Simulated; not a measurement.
# The hydrogen interstitial H_i (antibonding, by Br) in BiBrO (P4/nmm) at charge +1

Aim: the structure, spin and electronic states of H_i (antibonding, by Br) in BiBrO (P4/nmm) with charge +1. The model is a cell of 48 host atoms with 1 H put in.

Calculated with an electronic-structure code; plane-wave PAW DFT, PBEsol; relaxation and single points of a defect supercell at fixed charge in a uniform background.

## (1) The structure

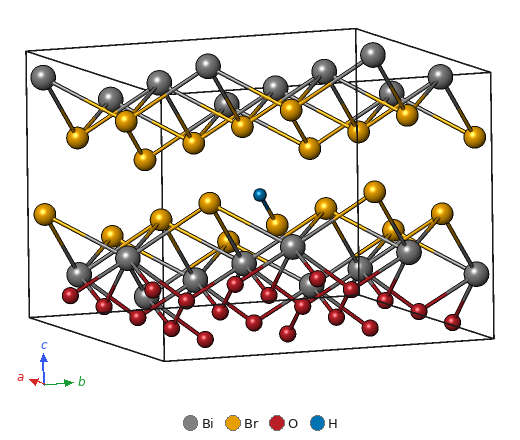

The cell as given, slightly off an axis (bismuth grey, bromine orange, oxygen red, hydrogen blue). Some periodic images of atoms are drawn too.

The cell holds 49 atoms: 16 Bi, 16 Br, 16 O and 1 H. Its edges and angles: a = 11.045 Å, b = 11.045 Å, c = 8.339 Å, α = 90.0°, β = 90.0°, γ = 90.0°. It derives from BiBrO (space group P4/nmm). Nearest the centre at fractional (0.501, 0.375, 0.428): H49 at 0.00 Å, Br8 at 1.59 Å, Br29 at 2.40 Å, Bi27 at 2.69 Å, Br43 at 3.18 Å, Br31 at 3.18 Å, Br18 at 3.66 Å, Br6 at 3.66 Å. The cell carries charge +1.

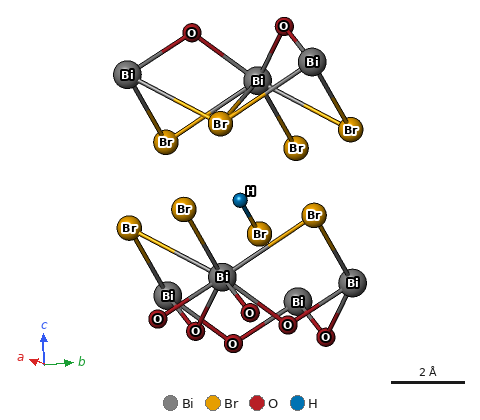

The atoms within 5 Å of the centre.

Coordinates:

```xyz
49
Lattice="7.8102 7.8102 0.0000 -7.8102 7.8102 0.0000 0.0000 0.0000 8.3390" Properties=species:S:1:pos:R:3 pbc="T T T"
Bi    0.0000    1.9525    7.0848
Bi    0.0000    5.8576    7.0848
Bi   -1.9525    3.9051    1.2542
Bi    1.9525    3.9051    1.2542
Br   -1.9525    3.9051    5.5381
Br    1.9525    3.9051    5.5381
Br    0.0000    1.9525    2.8009
Br    0.0000    5.8576    2.8009
O     0.0000    0.0000    0.0000
O     0.0000    3.9051    0.0000
O    -1.9525    1.9525    0.0000
O     1.9525    1.9525    0.0000
Bi   -3.9051    5.8576    7.0848
Bi   -3.9051    9.7627    7.0848
Bi   -5.8576    7.8102    1.2542
Bi   -1.9525    7.8102    1.2542
Br   -5.8576    7.8102    5.5381
Br   -1.9525    7.8102    5.5381
Br   -3.9051    5.8576    2.8009
Br   -3.9051    9.7627    2.8009
O    -3.9051    3.9051    0.0000
O    -3.9051    7.8102    0.0000
O    -5.8576    5.8576    0.0000
O    -1.9525    5.8576    0.0000
Bi    3.9051    5.8576    7.0848
Bi    3.9051    9.7627    7.0848
Bi    1.9525    7.8102    1.2542
Bi    5.8576    7.8102    1.2542
Br    1.9525    7.8102    5.5381
Br    5.8576    7.8102    5.5381
Br    3.9051    5.8576    2.8009
Br    3.9051    9.7627    2.8009
O     3.9051    3.9051    0.0000
O     3.9051    7.8102    0.0000
O     1.9525    5.8576    0.0000
O     5.8576    5.8576    0.0000
Bi    0.0000    9.7627    7.0848
Bi    0.0000   13.6678    7.0848
Bi   -1.9525   11.7152    1.2542
Bi    1.9525   11.7152    1.2542
Br   -1.9525   11.7152    5.5381
Br    1.9525   11.7152    5.5381
Br    0.0000    9.7627    2.8009
Br    0.0000   13.6678    2.8009
O     0.0000    7.8102    0.0000
O     0.0000   11.7152    0.0000
O    -1.9525    9.7627    0.0000
O     1.9525    9.7627    0.0000
H     0.9803    6.8379    3.5706
```

Screening for the image-charge correction: ε∞ = (7.26, 7.26, 5.05), ε0 = (52.25, 52.25, 8.43), from a response run on this crystal (DFPT, PBEsol) at that run's own cell.

The cell's shortest repeat is 8.3 Å.

## (2) Geometry, PBEsol

Each atom starts 0.05 Å or so off its site in a random direction: a symmetric start keeps its symmetry, and would miss off-centre moves and Jahn–Teller distortions. Forces are taken at the zone centre alone. The cell holds 1 electron fewer than the neutral one, with a uniform background that keeps it neutral on the whole.

The input, qp1.relax_smeared/input.yaml:

```yaml
crystal:
  lattice:
    - [3.90507521, 3.90507521, 0.0]
    - [-3.90507521, 3.90507521, 0.0]
    - [0.0, 0.0, 8.33899773]
  atoms:
    - { symbol: Bi, position: [0.25, 0.25, 0.84960258] }
    - { symbol: Bi, position: [0.75, 0.75, 0.84960258] }
    - { symbol: Bi, position: [0.25, 0.75, 0.15039742] }
    - { symbol: Bi, position: [0.75, 0.25, 0.15039742] }
    - { symbol: Br, position: [0.25, 0.75, 0.66412126] }
    - { symbol: Br, position: [0.75, 0.25, 0.66412126] }
    - { symbol: Br, position: [0.25, 0.25, 0.33587874] }
    - { symbol: Br, position: [0.75, 0.75, 0.33587874] }
    - { symbol: O, position: [0.0, 0.0, 0.0] }
    - { symbol: O, position: [0.5, 0.5, 0.0] }
    - { symbol: O, position: [0.0, 0.5, 0.0] }
    - { symbol: O, position: [0.5, 0.0, 0.0] }
  supercell: [2, 2, 1]
  defects:
    - { interstitial: { symbol: H, position: [0.500517, 0.375, 0.428176] } }
total_charge: 1
basis:
  ecutwfc: 420
  xc_grid: 2
hamiltonian:
  xc: pbesol
kpoints:
  mp_grid: { grid: [1, 1, 1] }
scf:
  occupations: { method: fermi_dirac, width: 0.01 }
  max_iter: 80
output:
  forces: true
  charged_corrections: { epsilon: [7.26, 7.26, 5.05], static_epsilon: [52.25, 52.25, 8.43] }
relax:
  f_tol: 0.01
  max_steps: 80
  random_displacement: { amplitude: 0.05, seed: 7 }
checkpoint:
  write: "../qp1.relax_smeared.run"
  compress: false
  write_wavefunctions: true
  write_every: 100000
```

Command:

```
$ dft run input.yaml --threads 4 --pin off --max-ram 7536MiB --backend cpu --events-out ev --progress --plain --runs-dir out
```

Numbers of over 12 decimals in the logs are rounded to 6 here.

The program printed:

```text
[... repeated set-up lines and file paths are left out, and long positions are rounded to six places ...]
Engine: dft, x86_64-unknown-linux-gnu
Pseudopotentials: kind: paw
Pseudopotential: Bi, paw, valence charge 15, recommended cutoff 420 eV (normal), Bi.paw
Pseudopotential: Br, paw, valence charge 7, recommended cutoff 420 eV (normal), Br.paw
Pseudopotential: O, paw, valence charge 6, recommended cutoff 420 eV (normal), O.paw
Pseudopotential: H, paw, valence charge 1, recommended cutoff 420 eV (normal), H.paw
Functional definition: PBEsol
  exchange = pbesol_x
  correlation = pbesol_c
Crystal: 49 atoms, lattice volume = 1017.332 Å³
Basis set: ecut = 420 eV, 19855 PW (Γ), exchange–correlation on 150×150×120 points (8 copies of the dense FFT grid, shifted against one another)
Bands: 273, of which v1, the nominal top of the filled ones, is band 224 counted from 1 (223 counted from 0)
Symmetry: 1 space group operations
k-points: 1
Non-local potential: Bi, projectors of the file, l = 0: 2, l = 1: 2, l = 2: 2, l = 3: 2
Non-local potential: Br, projectors of the file, l = 0: 2, l = 1: 2, l = 2: 2
Non-local potential: O, projectors of the file, l = 0: 2, l = 1: 2, l = 2: 1
Non-local potential: H, projectors of the file, l = 0: 2, l = 1: 1
PAW form: soft (Blöchl's): semilocal exchange-correlation on the pseudo side does not see the compensation charge
PAW frozen core: Bi, regenerated for the run's functional, and the local potential with it (the file was generated under x = pbe(κ = 0.804, μ = 0.219515), c = pbe(β = 0.066725))
PAW frozen core: Br, regenerated for the run's functional, and the local potential with it (the file was generated under x = pbe(κ = 0.804, μ = 0.219515), c = pbe(β = 0.066725))
PAW frozen core: O, regenerated for the run's functional, and the local potential with it (the file was generated under x = pbe(κ = 0.804, μ = 0.219515), c = pbe(β = 0.066725))
PAW one-centre angular grid: Bi, 590 points (default); XC on 64 Gauss nodes
PAW one-centre angular grid: Br, 110 points (default); XC on 64 Gauss nodes
PAW one-centre angular grid: O, 110 points (default); XC on 64 Gauss nodes
PAW one-centre angular grid: H, 110 points (default); XC on 64 Gauss nodes
Initial density: superposition of atomic densities (neutral atoms scaled as one to the charged cell's electrons: chi_scale 0, normalization atom), corrected by the library's trained network
Initial wavefunctions: pseudopotential atomic-orbital guess
Functional: x = pbesol(κ = 0.804, μ = 0.123457), c = pbesol(β = 0.046)
SCF iter   1: F=—  HF=-248666.018423 eV  |F-HF|=—  |Δ(HF+E_count)|=         —  Δρ=5.94e-3  dr2=1.44e0  ethr=1.77e-3  ⟨swp⟩=8.0  Hψ=1323  notcnv=0
preconditioner: auto → Resta (q_TF=auto, 2.380 Å⁻¹)  ε∞=3.2  [insulator: Δε(μ)=2.193 eV  Ē_g=16.458 eV  σ=0.010 eV  W_gap=1.00  n_scr=230 (ndim 8)  ℏωp=24.6 eV  f_vac=0.023  D(μ)=0.00/eV (n_scr^D=0)  ε∞_Penn≈3.2]
SCF iter   2: F=—  HF=-248665.687201 eV  |F-HF|=—  |Δ(HF+E_count)|=   3.31e-1  Δρ=2.39e-3  dr2=7.44e-2  ethr=3.20e-4  ⟨swp⟩=3.0  Hψ=415  notcnv=0  defer=40
SCF iter   3: F=—  HF=-248665.669086 eV  |F-HF|=—  |Δ(HF+E_count)|=   1.81e-2  Δρ=1.15e-3  dr2=2.09e-2  ethr=1.66e-5  ⟨swp⟩=3.0  Hψ=490  notcnv=0  defer=40
SCF iter   4: F=—  HF=-248665.665780 eV  |F-HF|=—  |Δ(HF+E_count)|=   3.31e-3  Δρ=7.35e-4  dr2=5.06e-3  ethr=4.66e-6  ⟨swp⟩=2.0  Hψ=375  notcnv=0  defer=40
SCF iter   5: F=—  HF=-248665.664779 eV  |F-HF|=—  |Δ(HF+E_count)|=   1.00e-3  Δρ=1.74e-4  dr2=2.89e-4  ethr=1.13e-6  ⟨swp⟩=2.0  Hψ=331  notcnv=0  defer=40
SCF iter   6: F=—  HF=-248665.664127 eV  |F-HF|=—  |Δ(HF+E_count)|=   6.52e-4  Δρ=1.31e-4  dr2=1.77e-4  ethr=6.46e-8  ⟨swp⟩=2.0  Hψ=417  notcnv=0  defer=40
SCF iter   7: F=-248665.664103 eV  HF=-248665.664101 eV  |F-HF|=1.61e-6  |Δ(HF+E_count)|=   2.56e-5  Δρ=1.60e-5  dr2=2.21e-6  ethr=5.58e-10  ⟨swp⟩=6.0  Hψ=1136  notcnv=0
SCF 1 converged in 7 iterations: F = -248665.664103 eV  dr2 = 2.21e-6
  greatest PAW one-centre occupation: 0.991 electrons in one spin orbital (limit 2), on the Bi atom at site 38 (counted from 0), in its partial waves of l = 2
relax step   1: F+E_penalty+E_count = -248665.66410273 eV  Δ(F+E_penalty+E_count) = +0.000e0 eV  max|allowed force component| = 1.573e0 eV/Å  Δτ_max = 0.0000 Å  (7 SCF iters, dr2 threshold 2.50e-6 eV, accepted)
[... the SCF cycles and remarks between the steps are left out from here to the last step ...]
relax step   2: F+E_penalty+E_count = -248666.35688150 eV  Δ(F+E_penalty+E_count) = -6.928e-1 eV  max|allowed force component| = 4.995e-1 eV/Å  Δτ_max = 0.1946 Å  (6 SCF iters, dr2 threshold 1.00e-4 eV, accepted)
relax step   3: F+E_penalty+E_count = -248666.53684593 eV  Δ(F+E_penalty+E_count) = -1.800e-1 eV  max|allowed force component| = 4.142e-1 eV/Å  Δτ_max = 0.1935 Å  (7 SCF iters, dr2 threshold 1.56e-5 eV, accepted)
relax step   4: F+E_penalty+E_count = -248666.60876055 eV  Δ(F+E_penalty+E_count) = -7.191e-2 eV  max|allowed force component| = 5.603e-1 eV/Å  Δτ_max = 0.1502 Å  (6 SCF iters, dr2 threshold 1.73e-5 eV, accepted)
relax step   5: F+E_penalty+E_count = -248666.64539256 eV  Δ(F+E_penalty+E_count) = -3.663e-2 eV  max|allowed force component| = 2.228e-1 eV/Å  Δτ_max = 0.1059 Å  (6 SCF iters, dr2 threshold 1.00e-4 eV, accepted)
relax step   6: F+E_penalty+E_count = -248666.66489519 eV  Δ(F+E_penalty+E_count) = -1.950e-2 eV  max|allowed force component| = 9.255e-2 eV/Å  Δτ_max = 0.1872 Å  (6 SCF iters, dr2 threshold 7.85e-6 eV, accepted)
relax step   7: F+E_penalty+E_count = -248666.67169021 eV  Δ(F+E_penalty+E_count) = -6.795e-3 eV  max|allowed force component| = 3.960e-2 eV/Å  Δτ_max = 0.0485 Å  (6 SCF iters, dr2 threshold 1.35e-6 eV, accepted)
relax step   8: F+E_penalty+E_count = -248666.67274300 eV  Δ(F+E_penalty+E_count) = -1.053e-3 eV  max|allowed force component| = 1.472e-2 eV/Å  Δτ_max = 0.0106 Å  (6 SCF iters, dr2 threshold 2.71e-7 eV, accepted)
SCF iter   1: F=—  HF=-248666.673553 eV  |F-HF|=—  |Δ(HF+E_count)|=         —  Δρ=7.88e-5  dr2=5.25e-5  ethr=1.32e-7  ⟨swp⟩=5.0  Hψ=659  notcnv=0  defer=41
SCF iter   2: F=—  HF=-248666.672816 eV  |F-HF|=—  |Δ(HF+E_count)|=   7.38e-4  Δρ=3.75e-5  dr2=8.95e-6  ethr=1.17e-8  ⟨swp⟩=2.0  Hψ=489  notcnv=0  defer=41
SCF iter   3: F=—  HF=-248666.672815 eV  |F-HF|=—  |Δ(HF+E_count)|=   1.01e-6  Δρ=1.85e-5  dr2=3.38e-6  ethr=2.00e-9  ⟨swp⟩=2.0  Hψ=410  notcnv=0  defer=41
SCF iter   4: F=—  HF=-248666.672814 eV  |F-HF|=—  |Δ(HF+E_count)|=   3.77e-7  Δρ=7.58e-6  dr2=6.21e-7  ethr=7.54e-10  ⟨swp⟩=3.0  Hψ=379  notcnv=0  defer=41
SCF iter   5: F=-248666.672814 eV  HF=-248666.672814 eV  |F-HF|=9.40e-9  |Δ(HF+E_count)|=   5.51e-8  Δρ=1.74e-6  dr2=3.96e-8  ethr=2.23e-11  ⟨swp⟩=4.0  Hψ=983  notcnv=0
SCF 9 converged in 5 iterations: F = -248666.672814 eV  dr2 = 3.96e-8
relax step   9: F+E_penalty+E_count = -248666.67281415 eV  Δ(F+E_penalty+E_count) = -7.114e-5 eV  max|allowed force component| = 3.457e-3 eV/Å  Δτ_max = 0.0034 Å  (5 SCF iters, accepted)
NSCF: frozen V_eff on 1 k-points
the band table was solved once a step of the walk had ended and its energy, with any forces and stress, was formed, with the checks that follow a solve (1007 applications of the Hamiltonian). They found nothing against the state; [...]
SCF converged after 5 iterations
Free energy (F): -248666.672814 eV
Harris-Foulkes:  -248666.672814 eV  (|F-HF|=9.40e-9)
Internal energy: -248666.672814 eV  (E = F + TS)
E sigma→0 (E₀):  -248666.672814 eV
Fermi energy:    8.219884 eV
--- Per-component energies (eV) ---
  E_band       = -1986.924233
  E_kinetic    = 9750.002844
  E_local      = -45966.608878  (includes V_loc(G=0)·N_el)
  E_nonlocal   = 10963.424373
  E_hartree    = 17055.098058
  E_xc         = -7770.803940
  E_vxc        = -5482.012727  (∫ρ·V_xc dr)
  E_paw        = -205833.873786  (= ΣΔE_a)
  E_vpaw       = -5361.967859  (= ΣTr[D̂ρ^β])
  E_aug_tail   = 0.030882  (compensation charges beyond the density's cutoff)
  E_ewald      = -26867.419333
  E_core_change = 3.476967  (= ΣΔE_core)
  E_smearing   = -0.000000  (= −TS)
  E_closure    = -0.000000  (closes the sum)
  E_deformation_potential = 14.006364  (in the stress; not in F)
  Σ components = -248666.672814   (vs F -248666.672814, Δ=0.00e0)
--- Forces (eV/Å), atoms counted from 1 ---
  atom   1  Bi    -0.00009145    -0.00082392    -0.00105413
  atom   2  Bi     0.00000699     0.00109358    -0.00130923
  [... 3 atoms left out ...]
  atom   6  Br     0.00035573    -0.00037159     0.00039024
  [... 1 atom left out ...]
  atom   8  Br    -0.00345753    -0.00304177    -0.00254452
  [... 9 atoms left out ...]
  atom  18  Br    -0.00027260     0.00075373     0.00031024
  [... 8 atoms left out ...]
  atom  27  Bi    -0.00055164     0.00027416     0.00156387
  [... 1 atom left out ...]
  atom  29  Br     0.00280332     0.00326107     0.00334506
  [... 1 atom left out ...]
  atom  31  Br     0.00009185    -0.00009128     0.00042196
  [... 11 atoms left out ...]
  atom  43  Br    -0.00017438     0.00005097     0.00011860
  [... 1 atom left out ...]
  atom  45  O     -0.00018800     0.00120205     0.00084783
  [... 3 atoms left out ...]
  atom  49  H      0.00049409    -0.00030565    -0.00128925
  max |Σ_I F_I| component: 1.40e-5 eV/Å
--- Charged-cell corrections in eV (Makov–Payne, q = +1.000 e, ε = [52.250, 52.250, 8.430]) ---
  F (periodic)     = -248666.672814  (uncorrected; the corrections below are reported, never added to it)
  E_corr1          = +0.060003  (monopole, q²α_M/2ε̄L, of the cell on which ε is isotropic)
  F Makov-Payne    = -248666.612812  (F + E_corr1; no measured alignment; for a localised charge, not one spread in a band: unchecked)
  no potential alignment in this run, which stands beside a crystal: run the host's input off dft write-host-input, and read the two finished runs by dft place-levels (neither reads a slab, a wire or a sheet, whose cell leaves a vacuum)
--- Band table (eV) ---
  k-point 0: bands = ["-15.0413", "-15.0184", "-15.0121", "-15.0014", [... 265 left out ...] "13.3570", "13.5862", "13.7592", "13.9899"]
--- Relaxed structure (9 steps of the walk, 9 accepted, 0 SCFs on fresh bases) ---
  F+E_penalty+E_count = -248666.67281415 eV   max|allowed force component| = 3.457e-3 eV/Å
  atoms:
    - { symbol: Bi, position: [0.125930, 0.122938, 0.848372] }
    - { symbol: Bi, position: [0.370810, 0.374306, 0.855159] }
    [... 3 atoms left out ...]
    - { symbol: Br, position: [0.373117, 0.122420, 0.660465] }
    [... 1 atom left out ...]
    - { symbol: Br, position: [0.382336, 0.374303, 0.366804] }
    [... 9 atoms left out ...]
    - { symbol: Br, position: [0.373104, 0.626189, 0.660463] }
    [... 8 atoms left out ...]
    - { symbol: Bi, position: [0.628821, 0.374315, 0.141172] }
    [... 1 atom left out ...]
    - { symbol: Br, position: [0.617358, 0.374307, 0.629518] }
    [... 1 atom left out ...]
    - { symbol: Br, position: [0.626553, 0.122422, 0.335877] }
    [... 11 atoms left out ...]
    - { symbol: Br, position: [0.626561, 0.626200, 0.335889] }
    [... 1 atom left out ...]
    - { symbol: O, position: [0.499826, 0.498754, -0.001851] }
    [... 3 atoms left out ...]
    - { symbol: H, position: [0.499836, 0.374346, 0.498268] }
```

Run time: 38 s. Hardware: 4 threads of Intel Xeon Platinum 8488C (Sapphire Rapids), shared host; peak memory 1.3 GiB.

Step by step:

| step | energy less that of the first step (eV) | largest force component (eV/Å) |
| --- | --- | --- |
| 1 | 0.0000 | 1.5725 |
| 2 | -0.6928 | 0.4995 |
| 3 | -0.8727 | 0.4142 |
| 4 | -0.9447 | 0.5603 |
| 5 | -0.9813 | 0.2228 |
| 6 | -1.0008 | 0.0926 |
| 7 | -1.0076 | 0.0396 |
| 8 | -1.0086 | 0.0147 |
| 9 | -1.0087 | 0.0035 |

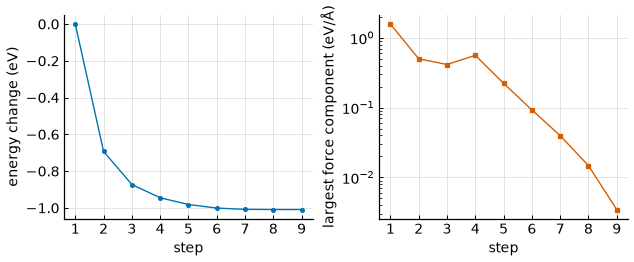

Energy and largest force along the relaxation.

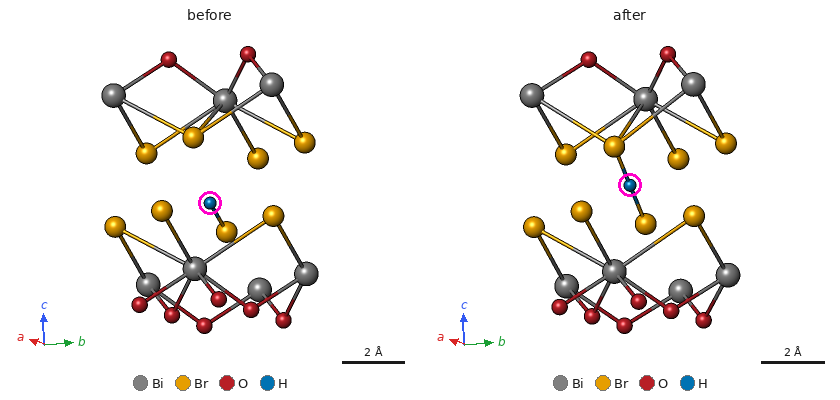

Before and after: the atoms that start within 5 Å of the centre. H49, which moves most, is ringed if it is among them.

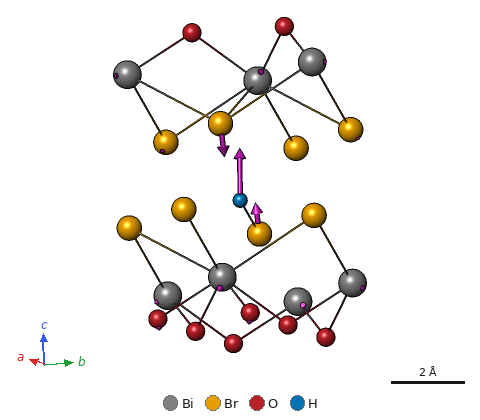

Displacements in the relaxation from the typed sites near the centre, exaggerated, the mean shift taken out; the longest in the cell stands for 0.59 Å.

The atoms that moved most (Å, from the sites as typed, ahead of the random displacement, the mean shift of all atoms taken out):

| atom | dx | dy | dz | length |
| --- | --- | --- | --- | --- |
| H49 | -0.004 | -0.004 | 0.587 | 0.587 |
| Br29 | -0.058 | -0.058 | -0.286 | 0.297 |
| Br8 | 0.059 | 0.059 | 0.261 | 0.274 |
| Bi27 | 0.031 | 0.031 | -0.074 | 0.086 |
| Bi26 | 0.047 | 0.047 | -0.015 | 0.068 |
| Bi3 | -0.047 | -0.047 | -0.010 | 0.067 |
| Bi2 | -0.031 | -0.031 | 0.049 | 0.066 |
| O48 | 0.003 | -0.006 | -0.050 | 0.051 |

The largest force component ends at 0.0035 eV/Å, within the tolerance of 0.01 eV/Å. The energy fell by 1.01 eV, counted from the randomly displaced start.

Neighbours of H49 at the end:

| atom | distance (Å) |
| --- | --- |
| Br29 | 1.698 |
| Br8 | 1.699 |
| Bi2 | 3.300 |
| Bi27 | 3.301 |
| Br18 | 3.395 |
| Br43 | 3.396 |
| Br6 | 3.396 |
| Br31 | 3.396 |

Among the atoms that came to bonding distance: Br29–H49 1.70 Å (from 2.40).

(Part 1 of 2 ends here.)

[Logs are printed without paths, hosts, clocks, repeated set-up lines and the standing remarks that a program may print on its own settings, such as how far it seeks lower states.]

[Hosts, paths, dates, database ids (printed as entryN), source tags and the programs' standing remarks are cut or masked in the printed files.]

[A defect's name tells the site on which it was built; relaxed atoms can leave that site.]

[For some hosts the program warned that the k-mesh of the response run may be too coarse for force constants and the static dielectric constant; such warnings are not shown here.]
